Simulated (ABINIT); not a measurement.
# Electron bands of BaF₂

Frankdicksonite (BaF₂) in the cubic space group Fm3̄m; a = 6.200 Å. The bands below were calculated in ABINIT with the LDA functional (a plane-wave cutoff of 980 eV). Dots are the computed points. Zero is the top of the valence band.

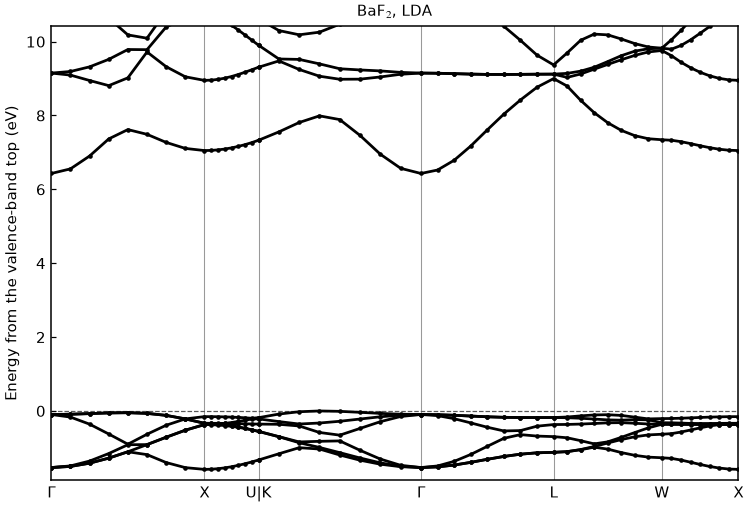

**Where on the path does the valence band peak?** Between K and Γ (about 37 % of the way from K).

**Where is the bottom of the conduction band?** At Γ.

**Is the gap on this path direct, and how large is it?** Indirect, 6.43 eV; the smallest vertical gap is 6.53 eV.

Gaps from LDA tend to fall short of measured ones, often by a third or more. The run leaves out spin–orbit coupling, which splits some of these bands by up to a few tenths of an eV.

Measured cost of this study's runs, whether or not they are used above (ABINIT, LDA, BaF2, 3 atoms, cutoff 36 Ha), all on 4 MPI ranks of Arm Neoverse V2, shared host:

| run | k-mesh | wall time |
| --- | --- | --- |
| SCF | 6×6×6 | 9.7 s |
| bands | – | 13 s |

Each time is that of one step. Some steps read the files of earlier runs, which need not all be listed here.
